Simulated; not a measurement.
# Single-point calculation, with input and output: Al

The run: single-point calculation of Al (2 atoms in the cell). Method and program: DFT, PBE, plane waves, PAW, no spin polarisation.

The structure derives from a Materials Project entry. Some settings of this run were made unusual or wrong on purpose.

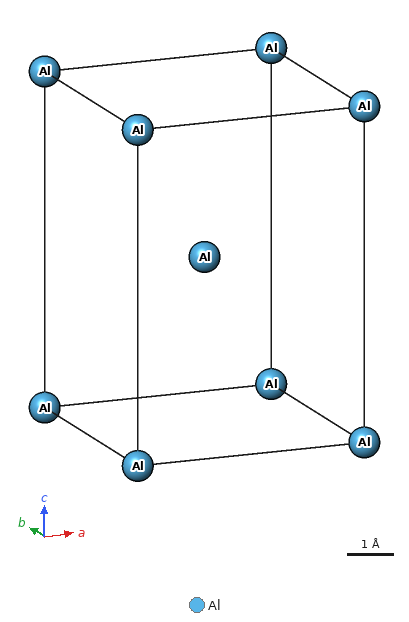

Fig. 1: The structure as given in the input (ball-and-stick view of the reduced cell, seen slightly off an axis).

**Input**
```yaml
crystal:
  lattice:
    - [7.65891748, 0.0, 0.03506499]
    - [0.0, 7.65899775, 0.0]
    - [-3.81203405, 0.0, 3.80706522]
  atoms:
    - { symbol: Al, position: [0.0, 0.0, 0.0] }
    - { symbol: Al, position: [0.5, 0.5, 0.0] }
basis:
  ecutwfc: 420
kpoints:
  mp_grid: { grid: [9, 9, 17] }
hamiltonian:
  xc: pbe
scf:
  occupations: { method: gaussian, width: 0.1 }
  max_iter: 75
output:
  forces: true
  eigenvalues: true
  stress: true
```

Run as:
```bash
dft run input.yaml --threads 4 --pin off --max-ram 8192MiB --backend cpu --events-out ev --progress --plain --runs-dir out
```

**Output**
```
Engine: dft, aarch64-unknown-linux-gnu
Pseudopotentials: kind: paw
Pseudopotential: Al, paw, valence charge 3, recommended cutoff 420 eV (normal), Al.paw
Functional definition: PBE
  parameter kappa = 0.804
  parameter beta = 0.06672455060314922
  exchange = pbe_x(kappa = kappa, mu = beta*pi^2/3)
  correlation = pbe_c(beta = beta)
Crystal: 2 atoms, lattice volume = 224.345 Å³
Basis set: ecut = 420 eV, 4361 PW (Γ), exchange–correlation on 108×108×80 points (8 copies of the dense FFT grid, shifted against one another)
Bands: 7, of which v1, the nominal top of the filled ones, is band 3 counted from 1 (2 counted from 0)
Symmetry: 8 space group operations
Space group: C2/m (ITA 12), of the structure as read, at distance tolerance 6.1e-5 Å
k-points: 385 of 1377
Non-local potential: Al, projectors of the file, l = 0: 2, l = 1: 2, l = 2: 1
PAW form: soft (Blöchl's): semilocal exchange-correlation on the pseudo side does not see the compensation charge
PAW one-centre angular grid: Al, 110 points (default); XC on 64 Gauss nodes
Initial density: superposition of atomic densities (neutral atoms: chi_scale 0, normalization atom), corrected by the library's trained network
Initial wavefunctions: pseudopotential atomic-orbital guess
Functional: x = pbe(κ = 0.804, μ = 0.2195149727645171), c = pbe(β = 0.06672455060314922)
SCF iter   1: F=—  HF=-1069.143473 eV  |F-HF|=—  |Δ(HF+E_count)|=         —  Δρ=2.68e-3  dr2=5.86e-2  ethr=1.77e-3  ⟨swp⟩=6.1  Hψ=23121  notcnv=0
preconditioner: auto → Kerker (q_TF=auto, 1.492 Å⁻¹)  [metal: Δε(μ)=0.002 eV  Ē_g=3.704 eV  σ=0.100 eV  W_gap=0.01  n_scr=14 (ndim 8)  ℏωp=6.1 eV  f_vac=0.000  D(μ)=9.06/eV (n_scr^D=66)]
SCF iter   2: F=—  HF=-1069.139856 eV  |F-HF|=—  |Δ(HF+E_count)|=   3.62e-3  Δρ=1.81e-3  dr2=2.80e-2  ethr=9.77e-4  ⟨swp⟩=1.2  Hψ=5869  notcnv=0
SCF iter   3: F=—  HF=-1069.144418 eV  |F-HF|=—  |Δ(HF+E_count)|=   4.56e-3  Δρ=3.43e-4  dr2=5.70e-4  ethr=4.66e-4  ⟨swp⟩=2.0  Hψ=5390  notcnv=0
SCF iter   4: F=—  HF=-1069.146619 eV  |F-HF|=—  |Δ(HF+E_count)|=   2.20e-3  Δρ=8.15e-5  dr2=4.16e-5  ethr=9.50e-6  ⟨swp⟩=2.0  Hψ=4092  notcnv=0
SCF iter   5: F=—  HF=-1069.146844 eV  |F-HF|=—  |Δ(HF+E_count)|=   2.25e-4  Δρ=2.95e-5  dr2=6.59e-6  ethr=6.94e-7  ⟨swp⟩=2.0  Hψ=4104  notcnv=0
SCF iter   6: F=—  HF=-1069.146872 eV  |F-HF|=—  |Δ(HF+E_count)|=   2.87e-5  Δρ=1.04e-5  dr2=6.44e-7  ethr=1.10e-7  ⟨swp⟩=2.1  Hψ=4124  notcnv=0
SCF iter   7: F=-1069.146875 eV  HF=-1069.146875 eV  |F-HF|=2.97e-8  |Δ(HF+E_count)|=   2.54e-6  Δρ=1.47e-6  dr2=6.37e-9  ethr=1.67e-9  ⟨swp⟩=7.0  Hψ=15443  notcnv=0
SCF 1 converged in 7 iterations: F = -1069.146875 eV  dr2 = 6.37e-9
  greatest PAW one-centre occupation: 0.602 electrons in one spin orbital (limit 2), on the Al atom at site 1 (counted from 0), in its partial waves of l = 0
```

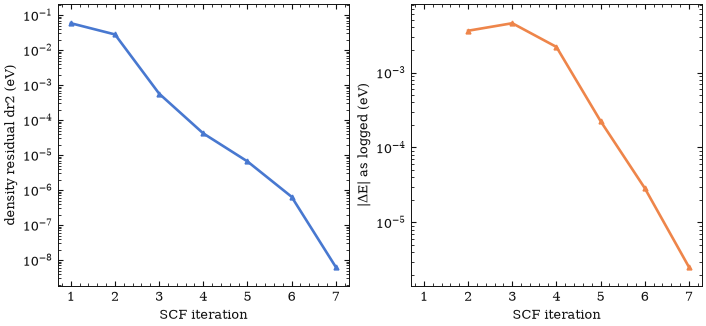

Fig. 2: Convergence of the self-consistent field: density residual dr2 and size of the energy change against the SCF iteration. The residual falls at every step.

```
SCF converged after 7 iterations
Free energy (F): -1069.146875 eV
Harris-Foulkes:  -1069.146875 eV  (|F-HF|=2.97e-8)
Internal energy: -1069.101240 eV  (E = F + TS)
E sigma→0 (E₀):  -1069.124057 eV
Entropy (-TS):   -0.045635 eV (-22.817 meV/atom)
Fermi energy:    -1.382717 eV
--- Per-component energies (eV) ---
  E_band       = -26.208633
  E_kinetic    = 28.745639
  E_local      = -54.179436  (includes V_loc(G=0)·N_el)
  E_nonlocal   = 23.593387
  E_hartree    = 12.565187
  E_xc         = -68.409338
  E_vxc        = -42.808410  (∫ρ·V_xc dr)
  E_paw        = -933.803615  (= ΣΔE_a)
  E_vpaw       = -6.690109  (= ΣTr[D̂ρ^β])
  E_aug_tail   = -0.000003  (compensation charges beyond the density's cutoff)
  E_ewald      = -77.613061
  E_smearing   = -0.045635  (= −TS)
  E_closure    = -0.000000  (closes the sum)
  Σ components = -1069.146875   (vs F -1069.146875, Δ=0.00e0)
--- Forces (eV/Å), atoms counted from 1 ---
  atom   1  Al    -0.00000000     0.00000000    -0.00000000
  atom   2  Al    -0.00000000     0.00000000    -0.00000000
  max |Σ_I F_I| component: 7.40e-31 eV/Å
--- Stress (GPa, compression-positive) ---
       -1.418402       0.000000       0.018802
        0.000000      -1.417875      -0.000000
        0.018802      -0.000000      -1.420344
  P = ⅓ Tr σ = -1.4189 GPa (-14.189 kbar)
--- Band table (eV; the first three rows and the last of 385) ---
  k-point 0: bands = ["-6.2233", "-5.6535", "-1.5876", "-0.4724", "-0.4271", "0.2444", "0.2580"]
  k-point 1: bands = ["-6.2070", "-5.6526", "-1.5613", "-0.5224", "-0.4730", "0.1232", "0.2270"]
  k-point 2: bands = ["-6.1594", "-5.6504", "-1.4832", "-0.6746", "-0.5578", "-0.1718", "0.1421"]
  k-point 384: bands = ["-5.8353", "-5.7971", "-1.7001", "-1.6487", "-0.1618", "-0.0408", "0.0054"]
```

**What the run reported**

- outcome: converged
- space group (tolerance 0.01 Å): Immm (71)
- electrons treated: 6
- free energy: −1069.1469 eV
- Fermi energy: −1.383 eV
- gap on the k-point mesh: none (metallic)
- pressure: −1.42 GPa
- largest force (length of the vector): under 0.001 eV/Å
- hardware: 4 threads of Arm Neoverse V1, 24 GiB of memory available, shared host
- wall time: 8.7 s (CPU time 34 s)
- peak memory: 0.99 GiB

The input was spoiled on purpose: a lattice typed in bohr (`crystal.lattice`). Numbers in bohr are read as ångström, so the cell is 1.89 times too large and the atoms hardly bond. The run converged all the same; its numbers are those of the faulty input and shouldn't be used.
